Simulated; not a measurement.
**Energy of Cs along a strain of the cell**

System: Cs (Im-3m, 1 atom in the cell).
Method: Kohn-Sham DFT of a periodic cell, PBEsol, all-electron LAPW, scalar-relativistic, no spin polarisation.

The 5 runs differ only in the geometry, by a strain of the cell at fixed fractional positions. Against run 3, the strain is εxx = η and εyy = η. The structure derives from a Materials Project entry.

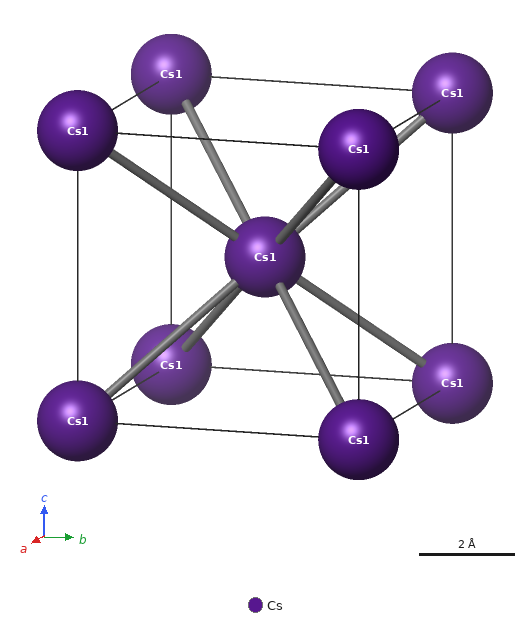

Figure 1. The structure of run 3 (ball-and-stick view of the cell 2 times as large as that of the calculation, set on its symmetry axes, seen slightly off an axis; atoms are numbered from 1 in the order of the input).

## Input of run 3
```yaml
crystal:
  lattice:
    - [-3.1284650614, 3.1284650614, 3.1284650614]
    - [3.1284650614, -3.1284650614, 3.1284650614]
    - [3.1284650614, 3.1284650614, -3.1284650614]
  atoms:
    - { symbol: Cs, position: [0.0, 0.0, 0.0] }
kpoints:
  mp_grid: { grid: [6, 6, 6] }
scf:
  occupations: { method: fermi_dirac, width: 0.05 }
hamiltonian:
  xc: pbesol
  pseudopotentials: { kind: all_electron, lapw: { basis_error: 0.001 } }
output:
  forces: true
  stress: true
  eigenvalues: true
```

Command:
```bash
dft run input.yaml --threads 1 --pin off --max-ram 3072MiB --backend cpu --events-out ev --progress --plain --runs-dir out
```

Run 2 differs from it as follows:
```diff
-    - [-3.1284650614, 3.1284650614, 3.1284650614]
-    - [3.1284650614, -3.1284650614, 3.1284650614]
-    - [3.1284650614, 3.1284650614, -3.1284650614]
+    - [-3.0658957602, 3.0658957602, 3.1284650614]
+    - [3.0658957602, -3.0658957602, 3.1284650614]
+    - [3.0658957602, 3.0658957602, -3.1284650614]
```

## Results, with one run withheld

| run | strain parameter η (%) | free energy per atom, from the lowest run given (meV) | pressure (GPa) |
| --- | --- | --- | --- |
| 1 | −4.0000 | 0.00 | −0.06 |
| 2 | −2.0000 | ? | ? |
| 3 | 0.0000 | 7.92 | −0.19 |
| 4 | 2.0000 | 14.68 | −0.24 |
| 5 | 4.0000 | 22.99 | −0.28 |

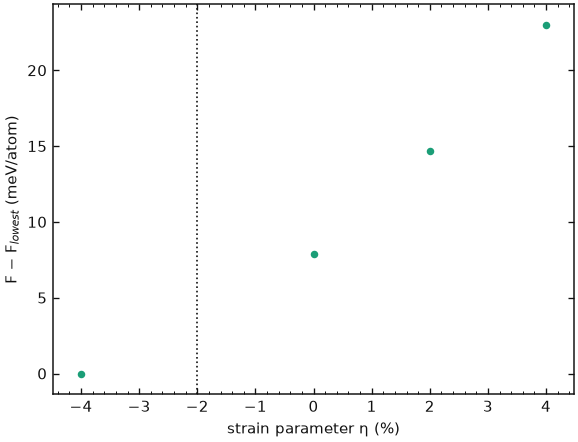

Figure 2. Free energy per atom of the runs given; the dotted line marks run 2.

Fit the runs given and predict run 2.

A quadratic polynomial in the coordinate, fitted to the 4 runs given, misses them by at most 0.07 meV per atom. With x = η − 0.5000, it reads F = 9.466 + 3.0988 x + 0.22074 x² (meV per atom). At run 2 it gives 3.10 meV per atom, and the run itself gives 2.96. The fit has no minimum inside this range.

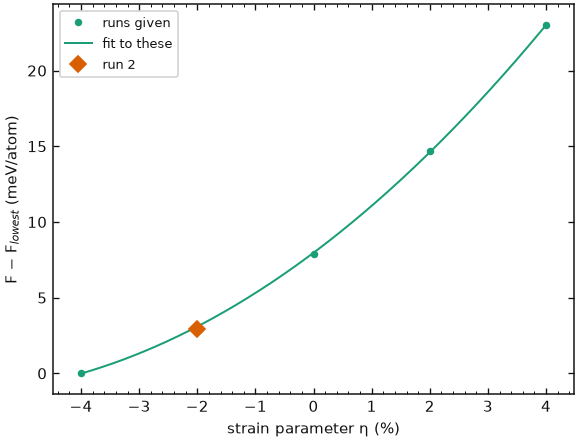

Figure 3. The fit and the withheld run.

## Output, shortened to warnings, some set-up lines, iterations and results (run 2)
```
Basis set: ecut = 43.735260190876645 eV, 79 PW (Γ), exchange–correlation at level 2
Symmetry: 16 space group operations
k-points: 30 of 216
Initial density: superposition of atomic densities (chi_scale 0.1, normalization cell)
[...]
SCF iter   1: F=—  HF=-211800.600102 eV  |F-HF|=—  |Δ(HF+E_count)|=         —  Δρ=7.95e-4  dr2=2.01e-3  ethr=1.06e-5  ⟨swp⟩=4.5  Hψ=2966  notcnv=0
SCF iter   2: F=—  HF=-211800.599284 eV  |F-HF|=—  |Δ(HF+E_count)|=   8.18e-4  Δρ=5.88e-4  dr2=1.24e-3  ethr=1.06e-5  ⟨swp⟩=2.0  Hψ=1374  notcnv=0
SCF iter   3: F=—  HF=-211800.599744 eV  |F-HF|=—  |Δ(HF+E_count)|=   4.59e-4  Δρ=3.54e-4  dr2=5.32e-4  ethr=6.51e-6  ⟨swp⟩=2.0  Hψ=1374  notcnv=0
SCF iter   4: F=—  HF=-211800.599947 eV  |F-HF|=—  |Δ(HF+E_count)|=   2.03e-4  Δρ=1.94e-4  dr2=1.81e-4  ethr=2.80e-6  ⟨swp⟩=2.0  Hψ=1373  notcnv=0
SCF iter   5: F=—  HF=-211800.600032 eV  |F-HF|=—  |Δ(HF+E_count)|=   8.48e-5  Δρ=6.39e-5  dr2=1.92e-5  ethr=9.53e-7  ⟨swp⟩=2.7  Hψ=1392  notcnv=0
SCF iter   6: F=—  HF=-211800.600034 eV  |F-HF|=—  |Δ(HF+E_count)|=   2.02e-6  Δρ=2.48e-5  dr2=1.50e-6  ethr=7.91e-9  ⟨swp⟩=2.0  Hψ=2230  notcnv=0
SCF iter   7: F=-211800.600034 eV  HF=-211800.600034 eV  |F-HF|=2.50e-8  |Δ(HF+E_count)|=   1.57e-7  Δρ=5.05e-6  dr2=6.63e-8  ethr=7.91e-9  ⟨swp⟩=2.0  Hψ=1374  notcnv=0
SCF 1 converged in 7 iterations: F = -211800.600034 eV  dr2 = 6.63e-8
SCF converged after 7 iterations
Free energy (F): -211800.600034 eV
Harris-Foulkes:  -211800.600034 eV  (|F-HF|=2.50e-8)
Internal energy: -211800.582002 eV  (E = F + TS)
E sigma→0 (E₀):  -211800.591018 eV
Entropy (-TS):   -0.018032 eV (-18.032 meV/atom)
Fermi energy:    3.122799 eV
--- Per-component energies (eV) ---
  E_band       = -765.249148
  E_kinetic    = 225142.973207
  E_xc         = -5153.706795
  E_electrostatic = -431789.848413  (all electrons and nuclei)
  E_smearing   = -0.018032  (= −TS)
  E_closure    = 0.000000  (closes the sum)
  E_atoms      = -211799.681547  (free atoms, spherical and without spin; not in F)
  Σ components = -211800.600034   (vs F -211800.600034, Δ=0.00e0)
  Basis errors (estimates in eV, not in F): energy 2.4e-4 per atom: plane waves 2.4e-4 (1.2e-4 summed), levels above the bands 1.1e-29, relativity 2.7e-9, radial functions 3.9e-6, core shells 1.8e-9; eigenvalues (radial functions only) 3.0e-6; not estimated: angular momenta, meshes, grids; target …
--- Forces (eV/Å), atoms counted from 1 ---
  atom   1  Cs    -0.00000000     0.00000000    -0.00000000
  max |Σ_I F_I| component: 4.93e-32 eV/Å
--- Stress (GPa, compression-positive) ---
       -0.133690      -0.000000       0.000000
       -0.000000      -0.133690       0.000000
        0.000000       0.000000      -0.135464
  P = ⅓ Tr σ = -0.1343 GPa (-1.343 kbar)
```

Run times: 5 timed runs behind this (PBEsol single point) took 3.4 to 6.4 s of wall time each (median 5.7 s), on one thread of Intel Xeon at 2.5 GHz (Skylake/Cascade Lake). The hosts were shared, and the program was a development build.
